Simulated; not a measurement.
System: SrP6, space group Fm-3m (No. 225), 7 atoms in the cell.

```xyz
7
Lattice="0.0000 4.0487 4.0487 4.0487 0.0000 4.0487 4.0487 4.0487 0.0000" Properties=species:S:1:pos:R:3 pbc="T T T"
Sr    0.0000    0.0000    0.0000
P     2.0243    2.0243    4.0487
P     2.0243    4.0487    2.0243
P     2.0243    2.0243    0.0000
P     2.0243    0.0000    2.0243
P     4.0487    2.0243    2.0243
P     0.0000    2.0243    2.0243
```

Level of theory: DFT PBE, scalar-relativistic, plane waves, PAW, no spin polarisation, 8×8×8 k mesh, Gaussian smearing of 0.1 eV.

What does the calculation give for the electronic structure? The path is Γ–X–U|K–Γ–L–W–X.

A metal: 7 bands cross the Fermi level along this path. Bands cross the Fermi level on every line of the path. At Γ the nearest levels lie 3.79 eV below and 0.84 eV above the Fermi level. The density of states at the Fermi level isn't well fixed here: it changes fast, and within 0.3 eV it runs from 2 to 5.2 per eV and cell.

The structure is an invented one, so it need not be a known or stable phase.

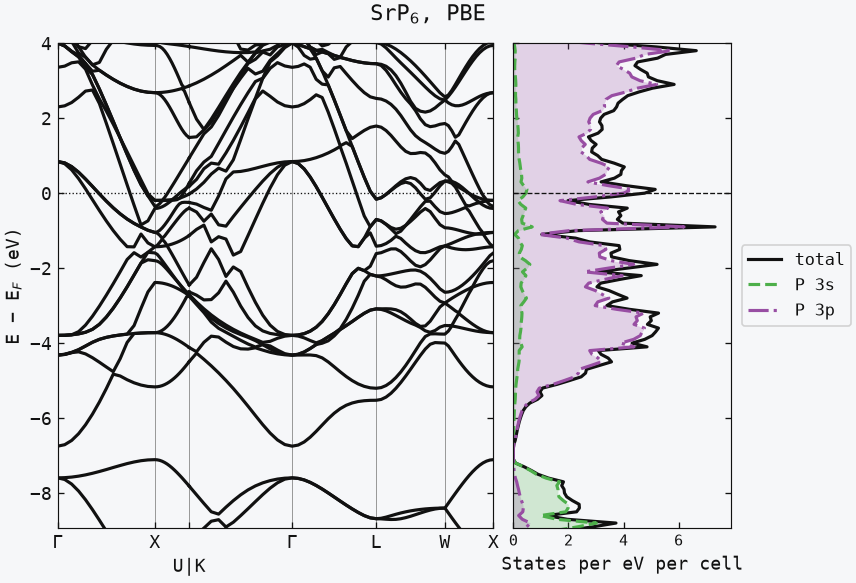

Band structure and density of states. Energies are counted from the Fermi level. The partial curves are projected on Löwdin-orthogonalised atomic shells.

The PBE single point behind this (7 atoms in its input) needed 37 s on one thread of Arm Neoverse V2, with a peak memory of 0.49 GiB. Command: `dft run input.yaml --threads 1 --pin off --max-ram 2048MiB --backend cpu --events-out ev --progress --plain --runs-dir out`. The host was shared, so the time is rough. The program was a development build.
